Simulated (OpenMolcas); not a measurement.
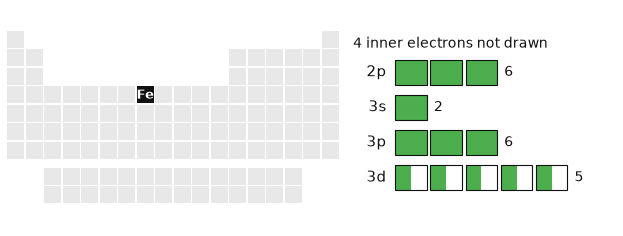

Left, the place of iron in the periodic table; right, the outer shells of the leading configuration of the lowest level: a box for each of the 2l + 1 orbitals, shaded by the share of the shell that is filled, with the electron count at the right.

**Multiconfigurational calculation for Fe³⁺ (part 1 of 2)**

System: Fe³⁺, among 6 point charges of −2.2 e at 1.95 Å, trigonal antiprism (D3d), axial distortion 1.1, whose field is part of the energies.
Method: state-averaged CASSCF, active space 5 electrons in the shell 3d, basis ANO-RCC-VDZP, DKH2 scalar Hamiltonian, spin-orbit coupling by RASSI with atomic mean-field integrals (OpenMolcas).

### Input file
```
&GATEWAY
Coord
1

Fe 0.0 0.0 0.0
Basis=ANO-RCC-VDZP
Group=XYZ
NoMove
AngMom=0.0 0.0 0.0
AMFI
XField
3 Angstrom 0
0.000000 1.692298 0.968828 -2.200000
1.465573 -0.846149 0.968828 -2.200000
1.465573 0.846149 -0.968828 -2.200000
&SEWARD
&RASSCF
FileOrb=start.orb
Symmetry=1
Spin=6
nActEl=5 0 0
Inactive=3 6
Ras2=5 0
CIRoot=1 1 1
SDav=1
CIMx=300
Iter=120 100
PrWF=0.3
OrbListing=Nothing
MaxOrb=0
>>> COPY $Project.JobIph JOB001
&RASSCF
FileOrb=start.orb
Symmetry=1
Spin=4
nActEl=5 0 0
Inactive=3 6
Ras2=5 0
CIRoot=24 24 1
SDav=24
CIMx=300
Iter=120 100
PrWF=0.3
OrbListing=Nothing
MaxOrb=0
>>> COPY $Project.JobIph JOB002
&RASSCF
FileOrb=start.orb
Symmetry=1
Spin=2
nActEl=5 0 0
Inactive=3 6
Ras2=5 0
CIRoot=75 75 1
SDav=75
CIMx=300
Iter=120 100
PrWF=0.3
OrbListing=Nothing
MaxOrb=0
>>> COPY $Project.JobIph JOB003
&RASSI
NrOfJobIphs=3 1 24 75
1
1 2 3 4 5 6 7 8 9 10 11 12 13 14 15 16 17 18 19 20 21 22 23 24
1 2 3 4 5 6 7 8 9 10 11 12 13 14 15 16 17 18 19 20 21 22 23 24 25 26 27
28 29 30 31 32 33 34 35 36 37 38 39 40 41 42 43 44 45 46 47 48 49 50 51
52 53 54 55 56 57 58 59 60 61 62 63 64 65 66 67 68 69 70 71 72 73 74 75
IphNames
JOB001
JOB002
JOB003
EJob
SpinOrbit
DIPRint=1.0
SOCoupling=1000.0
Subsets=2
Property=9
'ANGMOM' 1 'ANGMOM' 2 'ANGMOM' 3 'MLTPL  1' 1 'MLTPL  1' 2 'MLTPL  1' 3
'AMFI' 1 'AMFI' 2 'AMFI' 3
SOProperty=3
'ANGMOM' 1 'ANGMOM' 2 'ANGMOM' 3
```

The file start.orb holds starting orbitals from an earlier step. A driver script formed the levels outside the program, from RASSI's spin-orbit matrix and the active-space energies, averaged over the components of each term or state.

Hardware: 1 thread of Arm Neoverse N1, 24 GiB of memory available, shared host.

Command:
```bash
OMP_NUM_THREADS=1 MOLCAS_MEM=1689 MOLCAS_PROJECT=a pymolcas a.inp > a.log  # once for each step of the input, in one work folder
```

### Log (extracts)
```
--- SEWARD ---
Basis set label: FE.ANO-RCC...5S4P2D1F.

      Electronic valence basis set:
      ------------------
      Associated Effective Charge  26.000000 au
      Associated Actual Charge     26.000000 au
      Nuclear Model: Point charge

      Shell  nPrim  nBasis  Cartesian Spherical Contaminant
         s      21       5        X
         p      15       4        X
         d      10       2                 X
         f       6       1                 X
                  Relativistic Douglas-Kroll-Hess integrals:
                    - DKH order of Hamiltonian: 2
                    - DKH order of Properties : 0
                  Atomic mean-field integrals
--- RASSCF ---
Wave function specifications:
      -----------------------------

      Number of closed shell electrons          18
      Number of electrons in active shells       5
      Max number of holes in RAS1 space          0
      Max nr of electrons in RAS3 space          0
      Number of inactive orbitals                9
      Number of active orbitals                  5
      Number of secondary orbitals              20
      Spin quantum number                      2.5
      State symmetry                             1
Orbital specifications:
      -----------------------

      Symmetry species                           1   2
                                                ag  au
      Frozen orbitals                            0   0
      Inactive orbitals                          3   6
      Active orbitals                            5   0
      RAS1 orbitals                              0   0
      RAS2 orbitals                              5   0
      RAS3 orbitals                              0   0
      Secondary orbitals                         7  13
      Deleted orbitals                           0   0
      Number of basis functions                 15  19
      Number of CSFs                             1
      Number of root(s) required                 1
      Iter CI   SX   CI       RASSCF       Energy    max ROT     max BLB   max BLB  Level Ln srch  Step   QN
          iter iter root      energy       change     param      element    value   shift minimum  type update
 Nr of preliminary CI iterations:   1
      Total energies have been shifted. Add                -1000.00 au
        1   1    8    1  -279.95042675    0.00E+00   1.66E-01*   5  11 2 -3.89E-01*  0.30   0.00    SX    NO
        2   1    8    1  -280.20866400   -2.58E-01* -3.12E-02    6  12 2  2.38E-01*  0.64   0.00    SX    NO
        3   1    7    1  -280.22781341   -1.91E-02* -1.27E-02    4  11 1  2.41E-02*  0.54   0.00    SX    NO
        4   1    7    1  -280.22909621   -1.28E-03*  3.23E-03    6  12 2  1.73E-02*  0.57   0.00    SX    NO
        5   1    6    1  -280.22921290   -1.17E-04* -1.66E-03    5  11 2 -2.34E-03*  0.56   0.86    QN   YES
        6   1    6    1  -280.22922510   -1.22E-05*  1.56E-03    6  10 1  5.92E-04*  0.57   1.31    QN   YES
        7   1    5    1  -280.22922670   -1.60E-06*  5.93E-04    6  10 1  1.83E-04*  0.57   1.19    QN   YES
        8   1    5    1  -280.22922684   -1.47E-07* -1.95E-04    4  11 1 -5.61E-05   0.57   1.32    QN   YES
        9   1    5    1  -280.22922686   -1.77E-08* -1.81E-05    6   9 1  1.16E-05   0.57   1.11    QN   YES
       10   1    4    1  -280.22922686   -5.33E-10  -5.47E-06    6   9 1  3.31E-06   0.57   1.17    QN   YES
      Convergence after 10 iterations
       11   1    4    1  -280.22922686   -3.07E-11  -5.47E-06    6  13 1  9.87E-07   0.57   1.17    QN   YES
      Natural orbitals and occupation numbers for root  1
      sym 1:   1.000000   1.000000   1.000000   1.000000   1.000000
::    RASSCF root number  1 Total energy:  -1280.22922686
--- RASSCF ---
Wave function specifications:
      -----------------------------

      Number of closed shell electrons          18
      Number of electrons in active shells       5
      Max number of holes in RAS1 space          0
      Max nr of electrons in RAS3 space          0
      Number of inactive orbitals                9
      Number of active orbitals                  5
      Number of secondary orbitals              20
      Spin quantum number                      1.5
      State symmetry                             1
Orbital specifications:
      -----------------------

      Symmetry species                           1   2
                                                ag  au
      Frozen orbitals                            0   0
      Inactive orbitals                          3   6
      Active orbitals                            5   0
      RAS1 orbitals                              0   0
      RAS2 orbitals                              5   0
      RAS3 orbitals                              0   0
      Secondary orbitals                         7  13
      Deleted orbitals                           0   0
      Number of basis functions                 15  19
      Number of CSFs                            24
      Number of root(s) required                24
      Iter CI   SX   CI       RASSCF       Energy    max ROT     max BLB   max BLB  Level Ln srch  Step   QN
          iter iter root      energy       change     param      element    value   shift minimum  type update
 Nr of preliminary CI iterations:   1
      Total energies have been shifted. Add                -1000.00 au
        1   1    6    0  -280.01279762    0.00E+00   1.32E-02    8  15 1 -2.39E-02*  0.56   0.00    SX    NO
        2   1    7    0  -280.01423950   -1.44E-03* -1.67E-03    5  10 2 -1.85E-02*  0.54   0.00    SX    NO
        3   1    6    0  -280.01435668   -1.17E-04*  1.19E-03    6  13 1 -2.04E-03*  0.54   0.00    SX    NO
        4   1    6    0  -280.01436695   -1.03E-05*  2.48E-04    5  10 2 -1.55E-03*  0.54   0.00    SX    NO
        5   1    6    0  -280.01436792   -9.73E-07*  1.97E-04    6  13 1 -2.00E-04*  0.54   0.98    QN   YES
        6   1    5    0  -280.01436804   -1.22E-07* -1.54E-04    6  10 1  5.68E-05   0.54   1.28    QN   YES
        7   1    5    0  -280.01436806   -1.40E-08*  1.08E-04    6  10 1  2.46E-05   0.54   1.35    QN   YES
        8   1    5    0  -280.01436806   -3.65E-09   5.56E-05    6  13 1  1.16E-05   0.54   1.45    QN   YES
      Convergence after  8 iterations
        9   1    5    0  -280.01436806   -8.85E-10   5.56E-05    6   9 1  5.40E-06   0.54   1.45    QN   YES
      Natural orbitals and occupation numbers for root  1
      sym 1:   1.147220   0.850436   1.651531   0.350611   1.000201
      Natural orbitals and occupation numbers for root  2
      sym 1:   1.131940   1.649601   0.341692   0.868060   1.008707
      Natural orbitals and occupation numbers for root  3
      sym 1:   0.607125   0.607125   1.000000   1.392875   1.392875
::    RASSCF root number  1 Total energy:  -1280.07099260
::    RASSCF root number  2 Total energy:  -1280.07099260
::    RASSCF root number  3 Total energy:  -1280.06939749
::    RASSCF root number  4 Total energy:  -1280.06307022
::    RASSCF root number  5 Total energy:  -1280.06307022
::    RASSCF root number  6 Total energy:  -1280.06228233
::    RASSCF root number  7 Total energy:  -1280.06053110
::    RASSCF root number  8 Total energy:  -1280.06053110
::    RASSCF root number  9 Total energy:  -1280.06039828
::    RASSCF root number 10 Total energy:  -1280.03398538
::    RASSCF root number 11 Total energy:  -1280.03398538
::    RASSCF root number 12 Total energy:  -1280.02688517
::    RASSCF root number 13 Total energy:  -1280.02688517
::    RASSCF root number 14 Total energy:  -1280.02329899
::    RASSCF root number 15 Total energy:  -1280.02050007
::    RASSCF root number 16 Total energy:  -1280.00963258
::    RASSCF root number 17 Total energy:  -1280.00963257
::    RASSCF root number 18 Total energy:  -1279.94784636
::    RASSCF root number 19 Total energy:  -1279.94341188
::    RASSCF root number 20 Total energy:  -1279.94341188
::    RASSCF root number 21 Total energy:  -1279.93859015
::    RASSCF root number 22 Total energy:  -1279.93816608
::    RASSCF root number 23 Total energy:  -1279.93366796
::    RASSCF root number 24 Total energy:  -1279.93366796
--- RASSCF ---
Wave function specifications:
      -----------------------------

      Number of closed shell electrons          18
      Number of electrons in active shells       5
      Max number of holes in RAS1 space          0
      Max nr of electrons in RAS3 space          0
      Number of inactive orbitals                9
      Number of active orbitals                  5
      Number of secondary orbitals              20
      Spin quantum number                      0.5
      State symmetry                             1
Orbital specifications:
      -----------------------

      Symmetry species                           1   2
                                                ag  au
      Frozen orbitals                            0   0
      Inactive orbitals                          3   6
      Active orbitals                            5   0
      RAS1 orbitals                              0   0
      RAS2 orbitals                              5   0
      RAS3 orbitals                              0   0
      Secondary orbitals                         7  13
      Deleted orbitals                           0   0
      Number of basis functions                 15  19
      Number of CSFs                            75
      Number of root(s) required                75
      Iter CI   SX   CI       RASSCF       Energy    max ROT     max BLB   max BLB  Level Ln srch  Step   QN
          iter iter root      energy       change     param      element    value   shift minimum  type update
 Nr of preliminary CI iterations:   1
      Total energies have been shifted. Add                -1000.00 au
        1   1    7    0  -279.88639912    0.00E+00  -7.63E-03    4  11 1 -1.43E-02*  0.54   0.00    SX    NO
        2   1    7    0  -279.88692137   -5.22E-04* -1.03E-03    5  10 2 -1.14E-02*  0.52   0.00    SX    NO
        3   1    6    0  -279.88696525   -4.39E-05* -6.57E-04    4  11 1 -1.23E-03*  0.53   0.00    SX    NO
        4   1    6    0  -279.88696923   -3.97E-06*  1.46E-04    6  11 2 -9.89E-04*  0.52   0.00    SX    NO
        5   1    6    0  -279.88696962   -3.98E-07*  1.22E-04    4  11 1 -1.09E-04*  0.53   0.94    QN   YES
        6   1    5    0  -279.88696968   -5.77E-08* -1.37E-04    6  10 1  3.86E-05   0.53   1.44    QN   YES
        7   1    5    0  -279.88696970   -1.46E-08*  1.11E-04    6  10 1  1.74E-05   0.53   1.43    QN   YES
        8   1    5    0  -279.88696970   -5.64E-09   7.27E-05    4  11 1  1.34E-05   0.53   1.59    QN   YES
      Convergence after  8 iterations
        9   1    5    0  -279.88696970   -2.11E-09   7.27E-05    6   9 1  6.98E-06   0.53   1.59    QN   YES
      Natural orbitals and occupation numbers for root  1
      sym 1:   1.615157   0.329761   1.650854   0.369440   1.034788
      Natural orbitals and occupation numbers for root  2
      sym 1:   1.036749   1.657006   1.608005   0.356175   0.342065
      Natural orbitals and occupation numbers for root  3
      sym 1:   1.650470   1.015582   1.650470   0.341738   0.341739
::    RASSCF root number  1 Total energy:  -1280.00104492
::    RASSCF root number  2 Total energy:  -1280.00104492
::    RASSCF root number  3 Total energy:  -1280.00080993
::    RASSCF root number  4 Total energy:  -1279.99635245
::    RASSCF root number  5 Total energy:  -1279.99526734
::    RASSCF root number  6 Total energy:  -1279.99526734
::    RASSCF root number  7 Total energy:  -1279.99347502
::    RASSCF root number  8 Total energy:  -1279.99347502
::    RASSCF root number  9 Total energy:  -1279.99257314
::    RASSCF root number 10 Total energy:  -1279.99185303
::    RASSCF root number 11 Total energy:  -1279.99098045
::    RASSCF root number 12 Total energy:  -1279.99098045
::    RASSCF root number 13 Total energy:  -1279.98810864
::    RASSCF root number 14 Total energy:  -1279.96983087
::    RASSCF root number 15 Total energy:  -1279.96974444
::    RASSCF root number 16 Total energy:  -1279.96974444
::    RASSCF root number 17 Total energy:  -1279.96398272
::    RASSCF root number 18 Total energy:  -1279.96398272
::    RASSCF root number 19 Total energy:  -1279.95593136
::    RASSCF root number 20 Total energy:  -1279.95115431
::    RASSCF root number 21 Total energy:  -1279.95112898
::    RASSCF root number 22 Total energy:  -1279.95112898
::    RASSCF root number 23 Total energy:  -1279.94993477
::    RASSCF root number 24 Total energy:  -1279.94684931
::    RASSCF root number 25 Total energy:  -1279.94684931
::    RASSCF root number 26 Total energy:  -1279.94072123
::    RASSCF root number 27 Total energy:  -1279.94072122
::    RASSCF root number 28 Total energy:  -1279.94023220
::    RASSCF root number 29 Total energy:  -1279.93687611
::    RASSCF root number 30 Total energy:  -1279.93687611
```

(Continued in part 2.) Outcome of the run: converged.

Cost: the OpenMolcas run behind this took 37 s on one thread of Arm Neoverse N1. The machine was shared with other jobs.
